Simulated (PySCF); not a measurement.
# Solver options tried on BCl3, part 3 of 3

PySCF 2.14.0; each run moves one setting of the base script, with the edits that it forces. The steps go on from the part before.

### Step 5. DIIS space 20

Edit 3 changes DIIS space: default → 20.

input.py reads:

```python
from pyscf import gto, dft
from scipy.optimize import minimize

mol = gto.M(
    atom='B 0 0 0; Cl 1.7374 0 0; Cl -0.8687 1.5047 0; Cl -0.8687 -1.5047 0',
    basis='3-21g',
    charge=0,
    spin=0,
    verbose=4,
)
mf = dft.RKS(mol, xc='b3lyp5')
mf.diis_space = 20
mf.kernel()
g = mf.nuc_grad_method()
g.grid_response = True
scan = g.as_scanner()
def energy_and_gradient(x):
    e, de = scan(mol.set_geom_(x.reshape(-1, 3), unit='bohr', inplace=False))
    print('step: E =', e, ' geometry (angstrom) =', (x*0.529177210903).round(5).tolist())
    return e, de.ravel()
res = minimize(energy_and_gradient, mol.atom_coords().ravel(), jac=True, method='BFGS', options={'gtol': 3e-4, 'maxiter': 30})
print(res.message)
mol_eq = mol.set_geom_(res.x.reshape(-1, 3), unit='bohr', inplace=False)
print('optimised geometry (angstrom)')
print(mol_eq.tostring('raw'))
print('orbital energies (hartree):', mf.mo_energy[..., max(0, mol.nelec[1]-3):mol.nelec[0]+3].round(4))
```

The run is started by

```sh
OMP_NUM_THREADS=1 python input.py
```

The log of the run:

```text
[... 29 set-up lines left out, the same as in an earlier log ...]
diis_space = 20
[... 27 set-up lines left out, the same as in an earlier log ...]
init E= -1398.22817832761
  HOMO = -0.34715229950846  LUMO = -0.0599336839751212  gap/eV = 7.81562
cycle= 1 E= -1398.52941605247  delta_E= -0.301  |g|= 0.404  |ddm|= 2.38
  HOMO = -0.315857787618016  LUMO = -0.133594031774421  gap/eV = 4.95965
cycle= 2 E= -1398.46266375016  delta_E= 0.0668  |g|= 0.653  |ddm|= 1.63
  HOMO = -0.327333227792104  LUMO = -0.0738471979601604  gap/eV = 6.89771
cycle= 3 E= -1398.5872020294  delta_E= -0.125  |g|= 0.0175  |ddm|= 0.908
  HOMO = -0.330178950458771  LUMO = -0.0747939380698027  gap/eV = 6.94938
cycle= 4 E= -1398.58728136528  delta_E= -7.93e-05  |g|= 0.0047  |ddm|= 0.0338
  HOMO = -0.329304114784821  LUMO = -0.0734275928019231  gap/eV = 6.96275
cycle= 5 E= -1398.58728844845  delta_E= -7.08e-06  |g|= 0.000225  |ddm|= 0.00901
  HOMO = -0.329355083690851  LUMO = -0.073488157535425  gap/eV = 6.96249
cycle= 6 E= -1398.58728847023  delta_E= -2.18e-08  |g|= 1.05e-05  |ddm|= 0.000692
  HOMO = -0.329354103577724  LUMO = -0.073488901495618  gap/eV = 6.96245
cycle= 7 E= -1398.5872884703  delta_E= -6.37e-11  |g|= 3.44e-06  |ddm|= 4.06e-05
  HOMO = -0.329354137397135  LUMO = -0.0734885921331497  gap/eV = 6.96246
Extra cycle  E= -1398.58728847029  delta_E= 4.09e-12  |g|= 4.21e-06  |ddm|= 1.26e-05
converged SCF energy = -1398.58728847029
Create scanner for <class 'pyscf.grad.rks.Gradients'>
Create scanner for <class 'pyscf.dft.rks.RKS'>

WARN: Mole.unit (angstrom) is changed to bohr

New geometry
   1 B      0.000000000000   0.000000000000   0.000000000000 AA    0.000000000000   0.000000000000   0.000000000000 Bohr
   2 Cl     1.737400000000   0.000000000000   0.000000000000 AA    3.283210168819   0.000000000000   0.000000000000 Bohr
   3 Cl    -0.868700000000   1.504700000000   0.000000000000 AA   -1.641605084410   2.843470899633   0.000000000000 Bohr
   4 Cl    -0.868700000000  -1.504700000000   0.000000000000 AA   -1.641605084410  -2.843470899633   0.000000000000 Bohr

******** <class 'pyscf.scf.hf.RKS_Scanner'> ********
method = RKS_Scanner
initial guess = minao
damping factor = 0
level_shift factor = 0
DIIS = <class 'pyscf.scf.diis.CDIIS'>
diis_start_cycle = 1
diis_space = 20
diis_damp = 0
SCF conv_tol = 1e-09
SCF conv_tol_grad = None
SCF max_cycles = 50
direct_scf = True
direct_scf_tol = 1e-13
XC library pyscf.dft.libxc version 7.0.0
    S. Lehtola, C. Steigemann, M. J.T. Oliveira, and M. A.L. Marques.,  SoftwareX 7, 1–5 (2018)
XC functionals = b3lyp5
    P. A. M. Dirac.,  Math. Proc. Cambridge Philos. Soc. 26, 376 (1930)
    F. Bloch.,  Z. Phys. 57, 545 (1929)
    A. D. Becke.,  Phys. Rev. A 38, 3098 (1988)
    C. Lee, W. Yang, and R. G. Parr.,  Phys. Rev. B 37, 785 (1988)
    B. Miehlich, A. Savin, H. Stoll, and H. Preuss.,  Chem. Phys. Lett. 157, 200 (1989)
    S. H. Vosko, L. Wilk, and M. Nusair.,  Can. J. Phys. 58, 1200 (1980)
radial grids:
    Treutler-Ahlrichs [JCP 102, 346 (1995); DOI:10.1063/1.469408] (M4) radial grids

becke partition: Becke, JCP 88, 2547 (1988); DOI:10.1063/1.454033
pruning grids: <function nwchem_prune>
grids dens level: 3
symmetrized grids: False
atomic radii adjust function: <function treutler_atomic_radii_adjust>
small_rho_cutoff = 0
Set gradient conv threshold to 3.16228e-05
tot grids = 70688
init E= -1398.58728847029
  HOMO = -0.329354058957629  LUMO = -0.0734889883157017  gap/eV = 6.96244
cycle= 1 E= -1398.58728847029  delta_E= 4.55e-12  |g|= 5.25e-06  |ddm|= 1.5e-05
  HOMO = -0.329354166908798  LUMO = -0.0734884517695313  gap/eV = 6.96246
Extra cycle  E= -1398.58728847028  delta_E= 4.09e-12  |g|= 6.55e-06  |ddm|= 1.86e-05
converged SCF energy = -1398.58728847028

******** <class 'pyscf.grad.rhf.Gradients_Scanner'> for <class 'pyscf.scf.hf.RKS_Scanner'> ********
unit = Eh/Bohr
grid_response = True
--------------- RKS_Scanner gradients ---------------
         x                y                z
0 B     0.0000430130     0.0000000000     0.0000000000
1 Cl    -0.0204771717    -0.0000000000     0.0000000000
2 Cl     0.0102170794    -0.0177142731    -0.0000000000
3 Cl     0.0102170794     0.0177142731    -0.0000000000
----------------------------------------------
step: E = -1398.5872884702844  geometry (angstrom) = [0.0, 0.0, 0.0, 1.7374, 0.0, 0.0, -0.8687, 1.5047, 0.0, -0.8687, -1.5047, 0.0]

WARN: Mole.unit (angstrom) is changed to bohr

New geometry
   1 B     -0.000022761497  -0.000000000000  -0.000000000000 AA   -0.000043012995  -0.000000000000  -0.000000000000 Bohr
   2 Cl     1.748236052617   0.000000000000  -0.000000000000 AA    3.303687340537   0.000000000000  -0.000000000000 Bohr
   3 Cl    -0.874106645560   1.514073989639   0.000000000000 AA   -1.651822163771   2.861185172745   0.000000000000 Bohr
   4 Cl    -0.874106645560  -1.514073989639   0.000000000000 AA   -1.651822163771  -2.861185172745   0.000000000000 Bohr

******** <class 'pyscf.scf.hf.RKS_Scanner'> ********
method = RKS_Scanner
initial guess = minao
damping factor = 0
level_shift factor = 0
DIIS = <class 'pyscf.scf.diis.CDIIS'>
diis_start_cycle = 1
diis_space = 20
diis_damp = 0
SCF conv_tol = 1e-09
SCF conv_tol_grad = None
SCF max_cycles = 50
direct_scf = True
direct_scf_tol = 1e-13
XC library pyscf.dft.libxc version 7.0.0
    S. Lehtola, C. Steigemann, M. J.T. Oliveira, and M. A.L. Marques.,  SoftwareX 7, 1–5 (2018)
XC functionals = b3lyp5
    P. A. M. Dirac.,  Math. Proc. Cambridge Philos. Soc. 26, 376 (1930)
    F. Bloch.,  Z. Phys. 57, 545 (1929)
    A. D. Becke.,  Phys. Rev. A 38, 3098 (1988)
    C. Lee, W. Yang, and R. G. Parr.,  Phys. Rev. B 37, 785 (1988)
    B. Miehlich, A. Savin, H. Stoll, and H. Preuss.,  Chem. Phys. Lett. 157, 200 (1989)
    S. H. Vosko, L. Wilk, and M. Nusair.,  Can. J. Phys. 58, 1200 (1980)
radial grids:
    Treutler-Ahlrichs [JCP 102, 346 (1995); DOI:10.1063/1.469408] (M4) radial grids

becke partition: Becke, JCP 88, 2547 (1988); DOI:10.1063/1.454033
pruning grids: <function nwchem_prune>
grids dens level: 3
symmetrized grids: False
atomic radii adjust function: <function treutler_atomic_radii_adjust>
small_rho_cutoff = 0
Set gradient conv threshold to 3.16228e-05
tot grids = 70688
init E= -1398.57063955007
  HOMO = -0.331242091636851  LUMO = -0.0770071256447985  gap/eV = 6.91809
cycle= 1 E= -1398.58834980913  delta_E= -0.0177  |g|= 0.0019  |ddm|= 0.0401
  HOMO = -0.329996868636236  LUMO = -0.0757574937850384  gap/eV = 6.91821
cycle= 2 E= -1398.58835090638  delta_E= -1.1e-06  |g|= 0.00124  |ddm|= 0.0127
  HOMO = -0.330054304849772  LUMO = -0.0760561292477994  gap/eV = 6.91164
cycle= 3 E= -1398.58835130932  delta_E= -4.03e-07  |g|= 0.000662  |ddm|= 0.00328
  HOMO = -0.330083147561551  LUMO = -0.0759868296570355  gap/eV = 6.91431
cycle= 4 E= -1398.58835144577  delta_E= -1.36e-07  |g|= 6.64e-05  |ddm|= 0.000872
  HOMO = -0.330069805925663  LUMO = -0.0759751472009773  gap/eV = 6.91427
cycle= 5 E= -1398.58835144687  delta_E= -1.1e-09  |g|= 5.16e-06  |ddm|= 9.45e-05
  HOMO = -0.330070396974524  LUMO = -0.0759759985747884  gap/eV = 6.91426
cycle= 6 E= -1398.58835144688  delta_E= -8.87e-12  |g|= 1.15e-06  |ddm|= 1e-05
  HOMO = -0.330070348089296  LUMO = -0.0759760304420641  gap/eV = 6.91426
Extra cycle  E= -1398.58835144688  delta_E=    0  |g|= 1.41e-06  |ddm|= 4.07e-06
converged SCF energy = -1398.58835144688

******** <class 'pyscf.grad.rhf.Gradients_Scanner'> for <class 'pyscf.scf.hf.RKS_Scanner'> ********
unit = Eh/Bohr
grid_response = True
--------------- RKS_Scanner gradients ---------------
         x                y                z
0 B     0.0000238876    -0.0000000000     0.0000000000
1 Cl    -0.0142432616     0.0000000000    -0.0000000000
2 Cl     0.0071096870    -0.0123330812     0.0000000000
3 Cl     0.0071096870     0.0123330812    -0.0000000000
----------------------------------------------
step: E = -1398.588351446882  geometry (angstrom) = [-2e-05, -0.0, -0.0, 1.74824, 0.0, -0.0, -0.87411, 1.51407, 0.0, -0.87411, -1.51407, 0.0]

WARN: Mole.unit (angstrom) is changed to bohr

New geometry
   1 B     -0.000064335315   0.000000000000  -0.000000000000 AA   -0.000121576126   0.000000000000  -0.000000000000 Bohr
   2 Cl     1.773024956429   0.000000000000  -0.000000000000 AA    3.350531579670   0.000000000000  -0.000000000000 Bohr
   3 Cl    -0.886480310557   1.535538424626  -0.000000000000 AA   -1.675205001772   2.901747076290  -0.000000000000 Bohr
   4 Cl    -0.886480310557  -1.535538424626   0.000000000000 AA   -1.675205001772  -2.901747076290   0.000000000000 Bohr

******** <class 'pyscf.scf.hf.RKS_Scanner'> ********
method = RKS_Scanner
initial guess = minao
damping factor = 0
level_shift factor = 0
DIIS = <class 'pyscf.scf.diis.CDIIS'>
diis_start_cycle = 1
diis_space = 20
diis_damp = 0
SCF conv_tol = 1e-09
SCF conv_tol_grad = None
SCF max_cycles = 50
direct_scf = True
direct_scf_tol = 1e-13
XC library pyscf.dft.libxc version 7.0.0
    S. Lehtola, C. Steigemann, M. J.T. Oliveira, and M. A.L. Marques.,  SoftwareX 7, 1–5 (2018)
XC functionals = b3lyp5
    P. A. M. Dirac.,  Math. Proc. Cambridge Philos. Soc. 26, 376 (1930)
    F. Bloch.,  Z. Phys. 57, 545 (1929)
    A. D. Becke.,  Phys. Rev. A 38, 3098 (1988)
    C. Lee, W. Yang, and R. G. Parr.,  Phys. Rev. B 37, 785 (1988)
    B. Miehlich, A. Savin, H. Stoll, and H. Preuss.,  Chem. Phys. Lett. 157, 200 (1989)
    S. H. Vosko, L. Wilk, and M. Nusair.,  Can. J. Phys. 58, 1200 (1980)
radial grids:
    Treutler-Ahlrichs [JCP 102, 346 (1995); DOI:10.1063/1.469408] (M4) radial grids

becke partition: Becke, JCP 88, 2547 (1988); DOI:10.1063/1.454033
pruning grids: <function nwchem_prune>
grids dens level: 3
symmetrized grids: False
atomic radii adjust function: <function treutler_atomic_radii_adjust>
small_rho_cutoff = 0
Set gradient conv threshold to 3.16228e-05
tot grids = 70688
init E= -1398.54962814468
  HOMO = -0.334587570027146  LUMO = -0.0843120295393938  gap/eV = 6.81034
cycle= 1 E= -1398.58941080303  delta_E= -0.0398  |g|= 0.00471  |ddm|= 0.0884
  HOMO = -0.331390872033166  LUMO = -0.0808687672724324  gap/eV = 6.81705
cycle= 2 E= -1398.58941589319  delta_E= -5.09e-06  |g|= 0.00382  |ddm|= 0.0304
  HOMO = -0.331537516806856  LUMO = -0.0816974279463661  gap/eV = 6.79850
cycle= 3 E= -1398.58942034818  delta_E= -4.45e-06  |g|= 0.00148  |ddm|= 0.00854
  HOMO = -0.33164451840757  LUMO = -0.0815850211954751  gap/eV = 6.80447
cycle= 4 E= -1398.58942100965  delta_E= -6.61e-07  |g|= 0.000195  |ddm|= 0.00184
  HOMO = -0.33160660354201  LUMO = -0.0815513870494821  gap/eV = 6.80435
cycle= 5 E= -1398.58942101921  delta_E= -9.56e-09  |g|= 1.13e-05  |ddm|= 0.000274
  HOMO = -0.33160756238077  LUMO = -0.0815529118382615  gap/eV = 6.80433
cycle= 6 E= -1398.58942101927  delta_E= -5.53e-11  |g|= 3.14e-06  |ddm|= 2.33e-05
  HOMO = -0.331607438006027  LUMO = -0.0815529961697997  gap/eV = 6.80433
Extra cycle  E= -1398.58942101926  delta_E= 2.5e-12  |g|= 3.93e-06  |ddm|= 1.11e-05
converged SCF energy = -1398.58942101926

******** <class 'pyscf.grad.rhf.Gradients_Scanner'> for <class 'pyscf.scf.hf.RKS_Scanner'> ********
unit = Eh/Bohr
grid_response = True
--------------- RKS_Scanner gradients ---------------
         x                y                z
0 B    -0.0000013254     0.0000000000     0.0000000000
1 Cl    -0.0012628780    -0.0000000000    -0.0000000000
2 Cl     0.0006321017    -0.0011141143     0.0000000000
3 Cl     0.0006321017     0.0011141143    -0.0000000000
----------------------------------------------
step: E = -1398.589421019263  geometry (angstrom) = [-6e-05, 0.0, -0.0, 1.77302, 0.0, -0.0, -0.88648, 1.53554, -0.0, -0.88648, -1.53554, 0.0]

WARN: Mole.unit (angstrom) is changed to bohr

New geometry
   1 B     -0.000066410452   0.000000000000  -0.000000000000 AA   -0.000125497565   0.000000000000  -0.000000000000 Bohr
   2 Cl     1.775455619062   0.000000000000   0.000000000000 AA    3.355124866348   0.000000000000   0.000000000000 Bohr
   3 Cl    -0.887694604305   1.537655082734  -0.000000000000 AA   -1.677499684391   2.905746980412  -0.000000000000 Bohr
   4 Cl    -0.887694604305  -1.537655082734   0.000000000000 AA   -1.677499684391  -2.905746980412   0.000000000000 Bohr

******** <class 'pyscf.scf.hf.RKS_Scanner'> ********
method = RKS_Scanner
initial guess = minao
damping factor = 0
level_shift factor = 0
DIIS = <class 'pyscf.scf.diis.CDIIS'>
diis_start_cycle = 1
diis_space = 20
diis_damp = 0
SCF conv_tol = 1e-09
SCF conv_tol_grad = None
SCF max_cycles = 50
direct_scf = True
direct_scf_tol = 1e-13
XC library pyscf.dft.libxc version 7.0.0
    S. Lehtola, C. Steigemann, M. J.T. Oliveira, and M. A.L. Marques.,  SoftwareX 7, 1–5 (2018)
XC functionals = b3lyp5
    P. A. M. Dirac.,  Math. Proc. Cambridge Philos. Soc. 26, 376 (1930)
    F. Bloch.,  Z. Phys. 57, 545 (1929)
    A. D. Becke.,  Phys. Rev. A 38, 3098 (1988)
    C. Lee, W. Yang, and R. G. Parr.,  Phys. Rev. B 37, 785 (1988)
    B. Miehlich, A. Savin, H. Stoll, and H. Preuss.,  Chem. Phys. Lett. 157, 200 (1989)
    S. H. Vosko, L. Wilk, and M. Nusair.,  Can. J. Phys. 58, 1200 (1980)
radial grids:
    Treutler-Ahlrichs [JCP 102, 346 (1995); DOI:10.1063/1.469408] (M4) radial grids

becke partition: Becke, JCP 88, 2547 (1988); DOI:10.1063/1.454033
pruning grids: <function nwchem_prune>
grids dens level: 3
symmetrized grids: False
atomic radii adjust function: <function treutler_atomic_radii_adjust>
small_rho_cutoff = 0
Set gradient conv threshold to 3.16228e-05
tot grids = 70688
init E= -1398.58556630015
  HOMO = -0.332070368285054  LUMO = -0.0823982911406246  gap/eV = 6.79392
cycle= 1 E= -1398.58943032141  delta_E= -0.00386  |g|= 0.000497  |ddm|= 0.0084
  HOMO = -0.331726504200765  LUMO = -0.0820106745663463  gap/eV = 6.79511
cycle= 2 E= -1398.5894303622  delta_E= -4.08e-08  |g|= 0.000457  |ddm|= 0.00317
  HOMO = -0.331741840329048  LUMO = -0.0821025240208161  gap/eV = 6.79303
cycle= 3 E= -1398.58943042968  delta_E= -6.75e-08  |g|= 0.000135  |ddm|= 0.000931
  HOMO = -0.331755171763646  LUMO = -0.0820959544022956  gap/eV = 6.79357
cycle= 4 E= -1398.58943043503  delta_E= -5.34e-09  |g|= 2.14e-05  |ddm|= 0.000167
  HOMO = -0.331751096705387  LUMO = -0.0820923537464141  gap/eV = 6.79356
cycle= 5 E= -1398.58943043514  delta_E= -1.15e-10  |g|= 1.08e-06  |ddm|= 3.01e-05
  HOMO = -0.331751215101325  LUMO = -0.0820926830755975  gap/eV = 6.79355
Extra cycle  E= -1398.58943043515  delta_E= -6.82e-13  |g|= 1.02e-06  |ddm|= 2.92e-06
converged SCF energy = -1398.58943043515

******** <class 'pyscf.grad.rhf.Gradients_Scanner'> for <class 'pyscf.scf.hf.RKS_Scanner'> ********
unit = Eh/Bohr
grid_response = True
--------------- RKS_Scanner gradients ---------------
         x                y                z
0 B     0.0000013999     0.0000000000    -0.0000000000
1 Cl    -0.0000812127    -0.0000000000     0.0000000000
2 Cl     0.0000399064    -0.0000871742     0.0000000000
3 Cl     0.0000399064     0.0000871742     0.0000000000
----------------------------------------------
step: E = -1398.5894304351452  geometry (angstrom) = [-7e-05, 0.0, -0.0, 1.77546, 0.0, 0.0, -0.88769, 1.53766, -0.0, -0.88769, -1.53766, 0.0]
Optimization terminated successfully.

WARN: Mole.unit (angstrom) is changed to bohr

New geometry
   1 B     -0.000066410452   0.000000000000  -0.000000000000 AA   -0.000125497565   0.000000000000  -0.000000000000 Bohr
   2 Cl     1.775455619062   0.000000000000   0.000000000000 AA    3.355124866348   0.000000000000   0.000000000000 Bohr
   3 Cl    -0.887694604305   1.537655082734  -0.000000000000 AA   -1.677499684391   2.905746980412  -0.000000000000 Bohr
   4 Cl    -0.887694604305  -1.537655082734   0.000000000000 AA   -1.677499684391  -2.905746980412   0.000000000000 Bohr
optimised geometry (angstrom)
B          -0.00006641        0.00000000       -0.00000000
Cl          1.77545562        0.00000000        0.00000000
Cl         -0.88769460        1.53765508       -0.00000000
Cl         -0.88769460       -1.53765508        0.00000000
orbital energies (hartree): [-0.3561 -0.3561 -0.3294 -0.0735  0.0368  0.1268]
```

Run time: 19 s. Hardware: 1 thread of Arm Neoverse N1, shared host.

Outcome: at the starting geometry E(SCF) = -1398.587288 Eh (no change), 7 cycles; the optimisation lowers the energy by 0.058 eV.

The steps of the relaxation:

| step | energy from step 1 (hartree) |
| --- | --- |
| 1 | 0.000000 |
| 2 | -0.001063 |
| 3 | -0.002133 |
| 4 | -0.002142 |

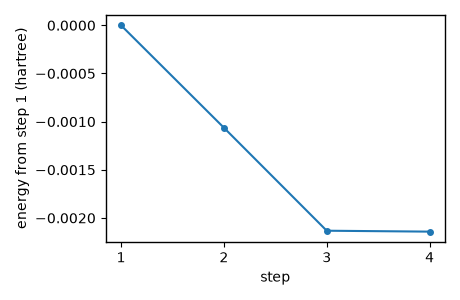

Energy along the relaxation.

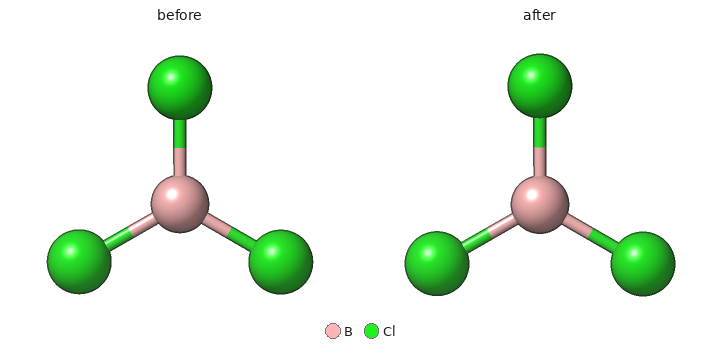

Before and after, at one scale.

Close pairs (by a distance rule), those that changed most:

| bond | before (Å) | after (Å) | change (Å) |
| --- | --- | --- | --- |
| B1–Cl2 | 1.737 | 1.776 | +0.038 |
| B1–Cl3 | 1.737 | 1.775 | +0.038 |
| B1–Cl4 | 1.737 | 1.775 | +0.038 |

### Step 6. All runs together

The summary covers parts 1 to 3.

| run | E(SCF) (hartree) | from base (eV) | cycles | gap (eV) | after the SCF |
| --- | --- | --- | --- | --- | --- |
| base | -1398.587288 | 0 | 7 | 6.96 | -0.058 eV |
| level shift 0.3 hartree | -1398.587288 | 0.0000 | 12 | 6.96 | -0.058 eV |
| DIIS space 4 | -1398.587288 | 0.0000 | 7 | 6.96 | -0.058 eV |
| DIIS space 20 | -1398.587288 | 0.0000 | 7 | 6.96 | -0.058 eV |

SCF columns refer to the geometry typed in the script.

Wall time on 1 thread of Arm Neoverse N1, shared host, start-up included: base 20 s; level shift 0.3 hartree 22 s; DIIS space 4 19 s; DIIS space 20 19 s.

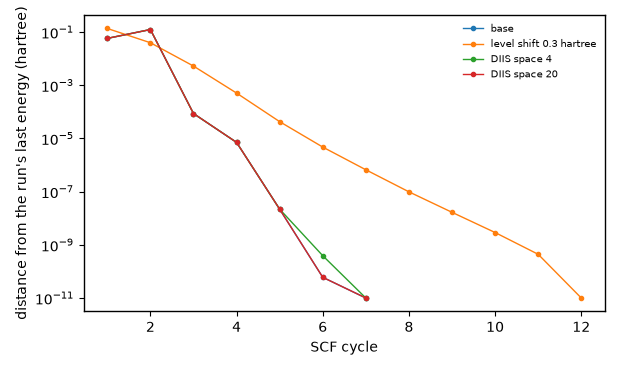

Convergence of the SCF energy, run by run.

What this shows: The SCF energy stays the same, to the digits that matter, with level shift 0.3 hartree or DIIS space 4 or DIIS space 20. The base needs 7 cycles and the run with level shift 0.3 hartree needs 12. The cycles with DIIS space 20 repeat those of the base digit for digit, so the setting never acted.
